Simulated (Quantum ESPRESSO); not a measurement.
## BaO (Fm-3m): a worked LO-TO splitting

Aim: work out the LO frequency and the static dielectric constant of BaO (Fm-3m) from one linear-response run, then check them.

Calculated with Quantum ESPRESSO 7.5; DFT LDA, scalar-relativistic, plane waves, PseudoDojo norm-conserving pseudopotentials.

The database entry behind the starting cell differs from later determinations by our own check (0.1 to 0.3 % short, probably kX units), so it need not match the best structure at ambient conditions.

**1. The relaxed structure**

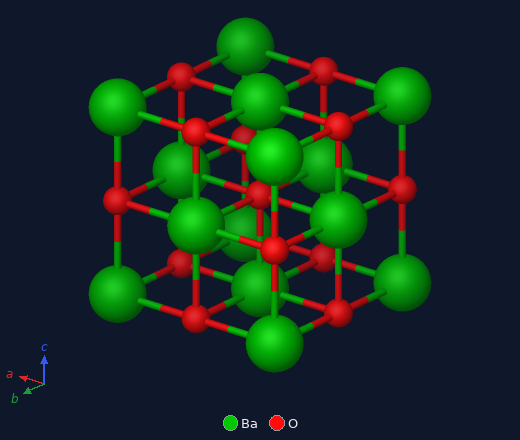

The cell as given, from a free direction (barium green, oxygen red). This picture shows the conventional cell, with its axes. Some periodic images of atoms are drawn too.

This is the cell after its relaxation at this level of theory, not the database cell from which that began.

**2. What the response run gave**

A linear-response run on the relaxed cell, with the response to an electric field; only its zone-centre results are used. Cutoff 84 Ry, k mesh 8×8×8.

Output:

```text
[banners, grids, parts of the stress and lines that vanish by symmetry left out]
Program PHONON v.7.5
     Reading xml data from directory:

[...]
Exchange-correlation= PW
                           (   1   4   0   0   0   0   0)
[...]
kinetic-energy cut-off    =      84.0000  Ry
     charge density cut-off    =     336.0000  Ry
     convergence threshold     =      1.0E-18
[...]
Exchange-correlation= PW
                           (   1   4   0   0   0   0   0)
[...]
q = (   0.0000000   0.0000000   0.0000000 )
     49 Sym.Ops. (with q -> -q+G )
     G cutoff =  451.7300  (  28475 G-vectors)     FFT grid: ( 45, 45, 45)
     number of k points=    29
[...]
Mode symmetry, O_h (m-3m)  point group:
[...]
Dielectric constant
[...]
End of electric fields calculation
          Dielectric constant in cartesian axis
          (       4.332327743      -0.000000000      -0.000000000 )
          (      -0.000000000       4.332327743       0.000000000 )
          (      -0.000000000      -0.000000000       4.332327743 )
          Effective charges (d Force / dE) in cartesian axis without acoustic sum rule applied (asr)
           atom    1  Ba    Mean Z*:        2.79674
      Ex  (        2.79674        0.00000        0.00000 )
      Ey  (        0.00000        2.79674        0.00000 )
      Ez  (        0.00000        0.00000        2.79674 )
           atom    2  O     Mean Z*:       -2.79751
      Ex  (       -2.79751        0.00000        0.00000 )
      Ey  (        0.00000       -2.79751        0.00000 )
      Ez  (        0.00000        0.00000       -2.79751 )
          Effective charges Sum: Mean:       -0.00076
[...]
Effective charges (d Force / dE) in cartesian axis with asr applied:
           atom    1  Ba    Mean Z*:        2.79712
[...]
atom    2  O     Mean Z*:       -2.79712
[...]
Representation #   1 modes #   1   2   3
[...]
End of self-consistent calculation
     Convergence has been achieved
     Representation #   2 modes #   4   5   6
[...]
End of self-consistent calculation
     Convergence has been achieved
[...]
Dielectric constant in cartesian axis
          (       4.332327743      -0.000000000      -0.000000000 )
          (      -0.000000000       4.332327743       0.000000000 )
          (      -0.000000000      -0.000000000       4.332327743 )
          Effective charges (d Force / dE) in cartesian axis without acoustic sum rule applied (asr)
           atom    1  Ba    Mean Z*:        2.79674
      Ex  (        2.79674        0.00000        0.00000 )
      Ey  (        0.00000        2.79674        0.00000 )
      Ez  (        0.00000        0.00000        2.79674 )
           atom    2  O     Mean Z*:       -2.79751
      Ex  (       -2.79751        0.00000        0.00000 )
      Ey  (        0.00000       -2.79751        0.00000 )
      Ez  (        0.00000        0.00000       -2.79751 )
          Effective charges Sum: Mean:       -0.00076
[...]
Effective charges (d Force / dE) in cartesian axis with asr applied:
           atom    1  Ba    Mean Z*:        2.79712
[...]
atom    2  O     Mean Z*:       -2.79712
[...]
q = (    0.000000000   0.000000000   0.000000000 )
[...]
freq (    1) =      -0.034804 [THz] =      -1.160939 [cm-1]
     freq (    2) =      -0.034804 [THz] =      -1.160939 [cm-1]
     freq (    3) =      -0.034804 [THz] =      -1.160939 [cm-1]
     freq (    4) =       2.928413 [THz] =      97.681350 [cm-1]
     freq (    5) =       2.928413 [THz] =      97.681350 [cm-1]
     freq (    6) =       2.928413 [THz] =      97.681350 [cm-1]
[...]
Mode symmetry, O_h (m-3m)  point group:
     freq (   1-   3) =         -1.2  [cm-1]   --> T_1u G_15  G_4- I
     freq (   4-   6) =         97.7  [cm-1]   --> T_1u G_15  G_4- I

   JOB DONE.
```

```tsv
quantity	value
cell volume Ω (Å³)	40.517
mass of Ba (u)	137.327
mass of O (u)	15.999
Born charge of Ba, raw (e)	2.797
Born charge of O, raw (e)	-2.797
ε∞	4.332
ω(TO) after the sum rule (cm⁻¹)	97.8
```

**3. The calculation**

The charges must sum to zero over the cell; taking off their mean, 0.000 e, leaves Z* = 2.797 e on Ba. In the polar mode Ba moves against O, so the reduced mass is μ = 137.33 × 16.00 / 153.33 = 14.330 u.

A longitudinal wave builds up a field that adds to the restoring force: ω(LO)² = ω(TO)² + 4π Z*² / (μ Ω ε∞), in Hartree atomic units. With μ = 26121 electron masses and Ω = 273.42 bohr³ the second term is 3.1775e-06 Ha², or 153055 cm⁻² (1 Ha = 219474.6 cm⁻¹).

So ω(LO) = √(9555 + 153055) = 403.2 cm⁻¹, and by the Lyddane-Sachs-Teller relation ε₀ = ε∞ (ω(LO)/ω(TO))² = 73.73.

**4. Check against the program**

The analysis program adds the same non-analytic term to the full matrix, here for q along (1 0 0).

Output:

```text
[banner, memory and clock lines left out]
Program DYNMAT v.7.5

     Reading Dynamical Matrix from file g.dyn
     ...Force constants read
     ...epsilon and Z* read

     Polarizability (A^3 units)
     multiply by 0.473759 for Clausius-Mossotti correction
        10.744231   -0.000000   -0.000000
        -0.000000   10.744231   -0.000000
        -0.000000    0.000000   10.744231

     IR activities are in (D/A)^2/amu units

# mode   [cm-1]    [THz]      IR
    1     -0.00   -0.0000    0.0000
    2      0.00    0.0000    0.0000
    3      0.00    0.0000    0.0000
    4     97.75    2.9305   12.5968
    5     97.75    2.9305   12.5968
    6    403.25   12.0892   12.5968
```

ε₀ comes from the program's run without a direction of q.

```tsv
quantity	by hand	program
ω(LO) (cm⁻¹)	403.2	403.2
ε₀	73.73	73.73
```

**5. Results**

- TO mode: 97.75 cm⁻¹
- LO mode: 403.2 cm⁻¹
- static dielectric constant: 73.73

In words: The LO mode of BaO (Fm-3m) lies at 403 cm⁻¹, 306 cm⁻¹ above the TO mode; the formula meets the program within 0.1 cm⁻¹, as it must for a cubic crystal with one polar mode. ω(LO)² − ω(TO)² goes with Z*²/ε∞: an error of 5 % in ε∞ would move the LO mode by 9.1 cm⁻¹, and semilocal functionals tend to overestimate ε∞. These are harmonic values at zero temperature, at the volume of this functional, for the structure held cubic; stability elsewhere in the zone is no part of this calculation.

Wall times in the study that this comes from, which may hold more runs than are used here (LDA, BaO, 2 atoms, k-mesh 8×8×8, cutoff 84 Ry), on shared hosts:

| program | run | hardware | runs | wall time |
| --- | --- | --- | --- | --- |
| Quantum ESPRESSO's pw.x | SCF | 4 MPI ranks of Intel Xeon at 2.70GHz | 1 | 14 s |
| Quantum ESPRESSO's ph.x | phonons by linear response | 4 MPI ranks of Intel Xeon at 2.70GHz | 1 | 2.8 min |
| Quantum ESPRESSO's dynmat.x | zone-centre modes, IR and Raman | 1 thread of Intel Xeon at 2.70GHz | 2 | 0.78 to 0.8 s each |

Each time is that of one step. Some steps read the files of earlier runs, which need not all be listed here.

[Host names and launcher messages were left out of these logs when they were recorded.]

[Logs are printed without paths, hosts, clocks, repeated set-up lines and the standing remarks that a program may print on its own settings, such as how far it seeks lower states.]

[Hosts, paths, dates, database ids (printed as entryN), source tags and the programs' standing remarks are cut or masked in the printed files.]
